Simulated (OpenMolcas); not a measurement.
Multiconfigurational calculation for Fe³⁺

- system: Fe³⁺, among 5 point charges of −2.6 e at 2.13 Å, square pyramid (C4v), axial distortion 1.16, whose field is part of the energies.
- method: state-averaged SS-CASPT2, IPEA shift 0.25, imaginary shift 0.1 hartree, closed shells 3s 3p correlated, active space 5 electrons in the shell 3d, basis ANO-RCC-VDZP, DKH2 scalar Hamiltonian, spin-orbit coupling by RASSI with atomic mean-field integrals (OpenMolcas)

**Output (extracts)**
```
--- CASPT2 ---
Orbital specifications:
      -----------------------

      Symmetry species                           1
                                                 a
      Frozen orbitals                            5
      Inactive orbitals                          4
      Active orbitals                            5
      Secondary orbitals                        20
      Deleted orbitals                           0
      Number of basis functions                 34
Type of calculation                        SS-CASPT2
      Fock operator                              state-specific
      IPEA shift                                 0.25
      Real shift                                 0.00
      Imaginary shift                            0.10
      The input orbitals will be transformed to quasi-canonical
Reference energy:       -1278.9172455127
      E2 (Non-variational):      -0.2657407438
      Shift correction:          -0.0001185581
      E2 (Variational):          -0.2658593018
      Total energy:           -1279.1831048145
      Residual norm:              0.0000004218
      Reference weight:           0.95913
      Contributions to the CASPT2 correlation energy
      Active & Virtual Only:         -0.0532069443
      One Inactive Excited:          -0.1362923873
      Two Inactive Excited:          -0.0762414121
::    CASPT2 Root  1     Total energy:  -1279.18310481
--- CASPT2 ---
Orbital specifications:
      -----------------------

      Symmetry species                           1
                                                 a
      Frozen orbitals                            5
      Inactive orbitals                          4
      Active orbitals                            5
      Secondary orbitals                        20
      Deleted orbitals                           0
      Number of basis functions                 34
Type of calculation                        SS-CASPT2
      Fock operator                              state-specific
      IPEA shift                                 0.25
      Real shift                                 0.00
      Imaginary shift                            0.10
      The input orbitals will be transformed to quasi-canonical
Reference energy:       -1278.7591922842
      E2 (Non-variational):      -0.2828580945
      Shift correction:          -0.0001328680
      E2 (Variational):          -0.2829909625
      Total energy:           -1279.0421832467
      Residual norm:              0.0000005140
      Reference weight:           0.95377
      Contributions to the CASPT2 correlation energy
      Active & Virtual Only:         -0.0613409742
      One Inactive Excited:          -0.1446137899
      Two Inactive Excited:          -0.0769033304
Reference energy:       -1278.7585573637
      E2 (Non-variational):      -0.2796707749
      Shift correction:          -0.0002154385
      E2 (Variational):          -0.2798862135
      Total energy:           -1279.0384435772
      Residual norm:              0.0000001804
      Reference weight:           0.95541
      Contributions to the CASPT2 correlation energy
      Active & Virtual Only:         -0.0592184077
      One Inactive Excited:          -0.1434723437
      Two Inactive Excited:          -0.0769800235
::    CASPT2 Root  1     Total energy:  -1279.04218325
::    CASPT2 Root  2     Total energy:  -1279.03844358
::    CASPT2 Root  3     Total energy:  -1279.03844357
::    CASPT2 Root  4     Total energy:  -1279.03563308
::    CASPT2 Root  5     Total energy:  -1279.03188381
::    CASPT2 Root  6     Total energy:  -1279.03188381
::    CASPT2 Root  7     Total energy:  -1279.02875949
::    CASPT2 Root  8     Total energy:  -1279.02923150
::    CASPT2 Root  9     Total energy:  -1279.02348443
::    CASPT2 Root 10     Total energy:  -1279.02691165
::    CASPT2 Root 11     Total energy:  -1279.02691166
::    CASPT2 Root 12     Total energy:  -1279.01037151
::    CASPT2 Root 13     Total energy:  -1279.00691579
::    CASPT2 Root 14     Total energy:  -1278.99816486
::    CASPT2 Root 15     Total energy:  -1278.99251479
::    CASPT2 Root 16     Total energy:  -1278.98294933
::    CASPT2 Root 17     Total energy:  -1278.98294933
::    CASPT2 Root 18     Total energy:  -1278.92766437
::    CASPT2 Root 19     Total energy:  -1278.91973933
::    CASPT2 Root 20     Total energy:  -1278.91973932
::    CASPT2 Root 21     Total energy:  -1278.90978761
::    CASPT2 Root 22     Total energy:  -1278.90533760
::    CASPT2 Root 23     Total energy:  -1278.90533760
::    CASPT2 Root 24     Total energy:  -1278.89258029
--- CASPT2 ---
Orbital specifications:
      -----------------------

      Symmetry species                           1
                                                 a
      Frozen orbitals                            5
      Inactive orbitals                          4
      Active orbitals                            5
      Secondary orbitals                        20
      Deleted orbitals                           0
      Number of basis functions                 34
Type of calculation                        SS-CASPT2
      Fock operator                              state-specific
      IPEA shift                                 0.25
      Real shift                                 0.00
      Imaginary shift                            0.10
      The input orbitals will be transformed to quasi-canonical
Reference energy:       -1278.6850753065
      E2 (Non-variational):      -0.2792611721
      Shift correction:          -0.0001507308
      E2 (Variational):          -0.2794119028
      Total energy:           -1278.9644872094
      Residual norm:              0.0000001832
      Reference weight:           0.95509
      Contributions to the CASPT2 correlation energy
      Active & Virtual Only:         -0.0568030885
      One Inactive Excited:          -0.1523835078
      Two Inactive Excited:          -0.0700745758
Reference energy:       -1278.6848133079
      E2 (Non-variational):      -0.2800318464
      Shift correction:          -0.0001800367
      E2 (Variational):          -0.2802118832
      Total energy:           -1278.9650251911
      Residual norm:              0.0000008316
      Reference weight:           0.95515
      Contributions to the CASPT2 correlation energy
      Active & Virtual Only:         -0.0571565316
      One Inactive Excited:          -0.1526332025
      Two Inactive Excited:          -0.0702421123
::    CASPT2 Root  1     Total energy:  -1278.96448721
::    CASPT2 Root  2     Total energy:  -1278.96502519
::    CASPT2 Root  3     Total energy:  -1278.96502519
::    CASPT2 Root  4     Total energy:  -1278.96440690
::    CASPT2 Root  5     Total energy:  -1278.96538171
::    CASPT2 Root  6     Total energy:  -1278.96243037
::    CASPT2 Root  7     Total energy:  -1278.96243037
::    CASPT2 Root  8     Total energy:  -1278.96082681
::    CASPT2 Root  9     Total energy:  -1278.96039829
::    CASPT2 Root 10     Total energy:  -1278.95993205
::    CASPT2 Root 11     Total energy:  -1278.95993205
::    CASPT2 Root 12     Total energy:  -1278.95814009
::    CASPT2 Root 13     Total energy:  -1278.95766447
::    CASPT2 Root 14     Total energy:  -1278.95594308
::    CASPT2 Root 15     Total energy:  -1278.95417322
::    CASPT2 Root 16     Total energy:  -1278.95417322
::    CASPT2 Root 17     Total energy:  -1278.94799719
::    CASPT2 Root 18     Total energy:  -1278.94886858
::    CASPT2 Root 19     Total energy:  -1278.94844960
::    CASPT2 Root 20     Total energy:  -1278.94516118
::    CASPT2 Root 21     Total energy:  -1278.94516118
::    CASPT2 Root 22     Total energy:  -1278.94065577
::    CASPT2 Root 23     Total energy:  -1278.94065577
::    CASPT2 Root 24     Total energy:  -1278.93312847
::    CASPT2 Root 25     Total energy:  -1278.93419421
::    CASPT2 Root 26     Total energy:  -1278.93303928
::    CASPT2 Root 27     Total energy:  -1278.93043992
::    CASPT2 Root 28     Total energy:  -1278.93239708
::    CASPT2 Root 29     Total energy:  -1278.93239708
::    CASPT2 Root 30     Total energy:  -1278.93113031
```

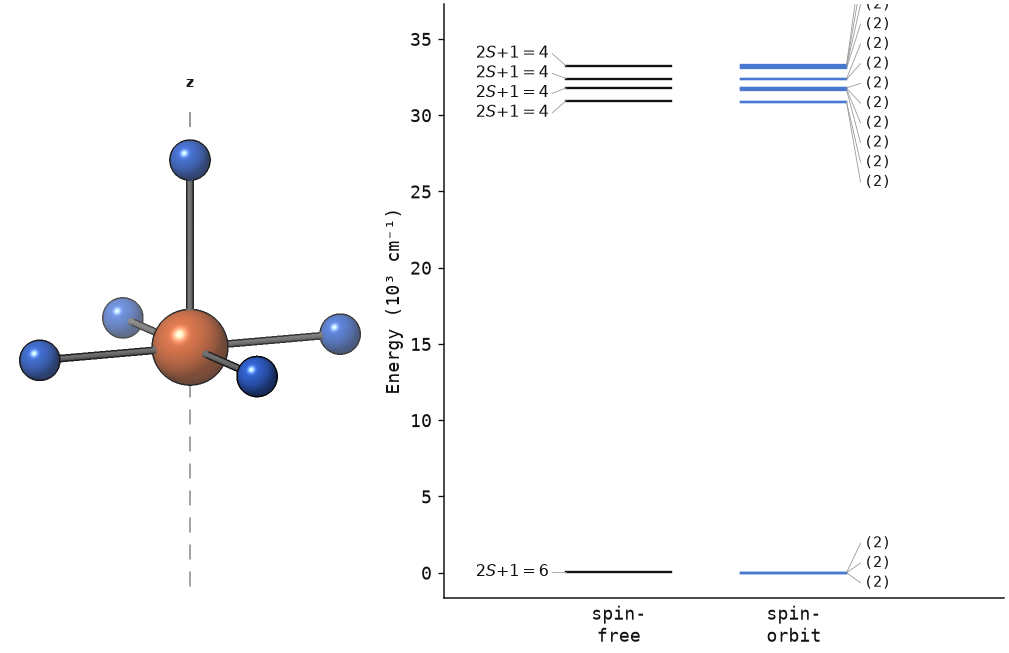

*Fe³⁺ (3d⁵) among 5 point charges of −2.6 e at 2.13 Å, arranged as: square pyramid (C4v), axial distortion 1.16, with its levels. Labels give the representation in O, Td, D4 or D3 as the site allows (double group for half-integer spin) where it could be assigned and, in brackets, the degeneracy; spin-free states, where drawn, share the zero of the spin-orbit levels.*

The ground level is a Kramers doublet, 100 % from states of spin multiplicity 6. Its principal g values are 2.00, 6.01 and 6.01, easy-plane. The next level lies at 0.097 cm⁻¹.

**Input**
```
&GATEWAY
Coord
1

Fe 0.0 0.0 0.0
Basis=ANO-RCC-VDZP
Group=NoSym
NoMove
AngMom=0.0 0.0 0.0
AMFI
XField
5 Angstrom 0
2.130000 0.000000 0.000000 -2.600000
0.000000 2.130000 0.000000 -2.600000
-2.130000 0.000000 0.000000 -2.600000
0.000000 -2.130000 0.000000 -2.600000
0.000000 0.000000 2.470800 -2.600000
&SEWARD
&RASSCF
FileOrb=start.orb
Symmetry=1
Spin=6
nActEl=5 0 0
Inactive=9
Ras2=5
CIRoot=1 1 1
SDav=1
CIMx=300
Iter=120 100
PrWF=0.3
OrbListing=Nothing
MaxOrb=0
>>> COPY $Project.JobIph JOB001
&RASSCF
FileOrb=start.orb
Symmetry=1
Spin=4
nActEl=5 0 0
Inactive=9
Ras2=5
CIRoot=24 24 1
SDav=24
CIMx=300
Iter=120 100
PrWF=0.3
OrbListing=Nothing
MaxOrb=0
>>> COPY $Project.JobIph JOB002
&RASSCF
FileOrb=start.orb
Symmetry=1
Spin=2
nActEl=5 0 0
Inactive=9
Ras2=5
CIRoot=75 75 1
SDav=75
CIMx=300
Iter=120 100
PrWF=0.3
OrbListing=Nothing
MaxOrb=0
>>> COPY $Project.JobIph JOB003
&RASSI
NrOfJobIphs=3 1 24 75
1
1 2 3 4 5 6 7 8 9 10 11 12 13 14 15 16 17 18 19 20 21 22 23 24
1 2 3 4 5 6 7 8 9 10 11 12 13 14 15 16 17 18 19 20 21 22 23 24 25 26 27
28 29 30 31 32 33 34 35 36 37 38 39 40 41 42 43 44 45 46 47 48 49 50 51
52 53 54 55 56 57 58 59 60 61 62 63 64 65 66 67 68 69 70 71 72 73 74 75
IphNames
JOB001
JOB002
JOB003
EJob
SpinOrbit
DIPRint=1.0
SOCoupling=1000.0
Subsets=2
Property=9
'ANGMOM' 1 'ANGMOM' 2 'ANGMOM' 3 'MLTPL  1' 1 'MLTPL  1' 2 'MLTPL  1' 3
'AMFI' 1 'AMFI' 2 'AMFI' 3
SOProperty=3
'ANGMOM' 1 'ANGMOM' 2 'ANGMOM' 3
>>> COPY JOB001 $Project.JobIph
&CASPT2
Multistate=1 1
Frozen=5
IPEA=0.25
Imaginary=0.1
MaxIter=60
WThr=0.0 0.3 0.05
PrWF=0.5
NoMix
>>> COPY JOB002 $Project.JobIph
&CASPT2
Multistate=24 1 2 3 4 5 6 7 8 9 10 11 12 13 14 15 16 17 18 19 20 21 22
23 24
NoMult
Frozen=5
IPEA=0.25
Imaginary=0.1
MaxIter=60
WThr=0.0 0.3 0.05
PrWF=0.5
NoMix
>>> COPY JOB003 $Project.JobIph
&CASPT2
Multistate=75 1 2 3 4 5 6 7 8 9 10 11 12 13 14 15 16 17 18 19 20 21 22
23 24 25 26 27 28 29 30 31 32 33 34 35 36 37 38 39 40 41 42 43 44 45 46
47 48 49 50 51 52 53 54 55 56 57 58 59 60 61 62 63 64 65 66 67 68 69 70
71 72 73 74 75
NoMult
Frozen=5
IPEA=0.25
Imaginary=0.1
MaxIter=60
WThr=0.0 0.3 0.05
PrWF=0.5
NoMix
```

The file start.orb holds starting orbitals from an earlier step. A driver script formed the levels outside the program, from RASSI's spin-orbit matrix and the CASPT2 energies (for multi-state variants, the effective Hamiltonian), averaged over the components of each term or state. The log and the time are those of the CASPT2 step.

Launched with:
```bash
OMP_NUM_THREADS=1 MOLCAS_MEM=1689 MOLCAS_PROJECT=a pymolcas a.inp > a.log  # once for each step of the input, in one work folder
```

**Summary**

- outcome: converged
- energy of the lowest spin-free term: −1279.18310 hartree
- energy of the lowest spin-orbit level: −1279.18325 hartree
- CASPT2 correlation energy: −0.2659 hartree
- largest spread among components of a term: 0.0 cm⁻¹
- lowest reference weight: 0.947
- hardware: 1 thread of Arm Neoverse V1, 24 GiB of memory available, shared host
- wall time: 9.7 s

**Remarks**

Limits: point charges lack covalency, field too small at true ligand charges; small active space favours high spin, ground spin may be wrong.
